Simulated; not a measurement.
Run report: Si$_{3}$Se$_{2}$ (charge +1), single-point calculation

- system: Si$_{3}$Se$_{2}$, charge +1, multiplicity 2
- method: UKS r2SCAN-D4/def2-TZVP

The geometry comes from this level: B3LYP-D4/def2-SVP.

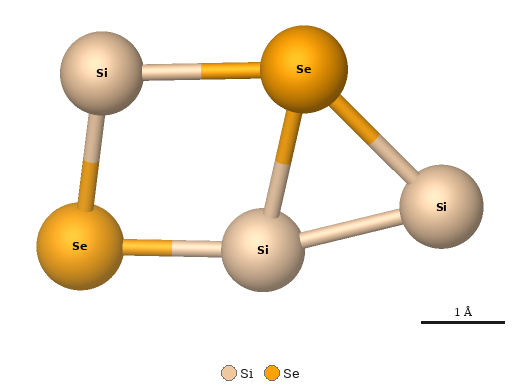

**Figure 1.** The structure as given in the input (ball-and-stick view, seen at a tilt). Bond lengths as drawn: Se–Si 2.22 to 2.52 Å and Si–Si 2.28 Å.

**Results in brief**

- outcome: converged
- total energy: −154323.3183 eV
- mean-field energy: −154323.2449 eV
- dispersion energy: −0.0735 eV
- ⟨S²⟩: 0.767
- SCF solution under orbital rotations: stable
- HOMO (either spin): −10.12 eV
- LUMO (either spin): −8.96 eV
- hardware: 4 threads of Arm Neoverse V2, 23 GiB of memory available, shared host
- wall time: 13 s (CPU time 48 s)
- peak memory: 0.46 GiB

**The input**
```yaml
crystal:
  periodic: [false, false, false]
  atoms:
    - {symbol: Si, position_ang: [-0.359837, -1.060358, 0.020081]}
    - {symbol: Si, position_ang: [1.819488, -1.713582, 0.030435]}
    - {symbol: Si, position_ang: [-0.679511, 1.935249, -0.036027]}
    - {symbol: Se, position_ang: [1.443586, 0.694783, -0.011536]}
    - {symbol: Se, position_ang: [-2.223725, 0.143898, -0.002963]}
basis:
  gaussian: {orbitals: def2-TZVP, initial_orbitals: start.molden}
total_charge: 1
magnetization: {spin_polarized: true, initial_magnetization: 1}
hamiltonian: {xc: r2scan, dispersion: d4}
scf: {omitted_lower_state_checks: [starts]}
output: {orbitals: {seedname: orbitals}}
```

Launch command:
```bash
dft run in.yaml --threads 4 --pin off --events-out ev --progress --plain --max-ram 4787MiB
```

**What the program printed**
```
Functional definition: r2SCAN
  name "r2SCAN"
  cite "Furness, Kaplan, Ning, Perdew & Sun, J. Phys. Chem. Lett. 11, 8208 (2020) doi:10.1021/acs.jpclett.0c02405"
  cite "Furness, Kaplan, Ning, Perdew & Sun, J. Phys. Chem. Lett. 11, 9248 (2020) doi:10.1021/acs.jpclett.0c03077"
  parent r2scan
  parameter k0 = 0.174
  parameter k1 = 0.065
  parameter a1 = 4.9479
  exchange = r2scan_x(k0 = k0, k1 = k1, a1 = a1)
  correlation = r2scan_c
these checks for a lower state are left out or cut short: starts
1530 factors; their error is unknown
mean field evaluation 1: about -154323.2419 eV, gradient 7.8e0 eV
mean field evaluation 2: about -154323.3188 eV, gradient 1.6e-1 eV
mean field evaluation 4: about -154323.2449 eV, gradient 3.3e-3 eV
mean field -154323.24486887 eV, -5671.2746448787 hartree, gradient 3.5e-5 eV, S^2 0.767114; 0 other end points of the search recorded, 0 dependent functions left out
reference -154323.24488364 eV, -5671.2746454215 hartree; 55, 54 occupied and 152, 153 virtual orbitals, 1530 factors
Total energy: -154323.31833598 eV, -5671.2773447452 hartree
Checks for a lower state left out: starts
```

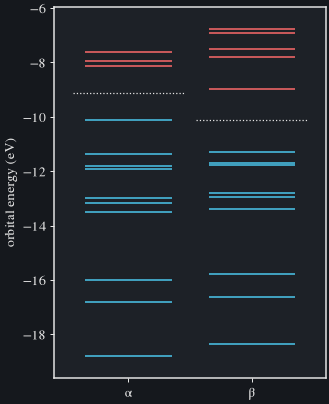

**Figure 2.** Orbital energies near the frontier for α and β spins; the dotted line parts filled from empty levels, and levels within 0.02 eV of each other stand side by side. α: highest filled −10.12 eV, lowest empty −8.13 eV, 1.99 eV apart; β: highest filled −11.29 eV, lowest empty −8.96 eV, 2.33 eV apart.
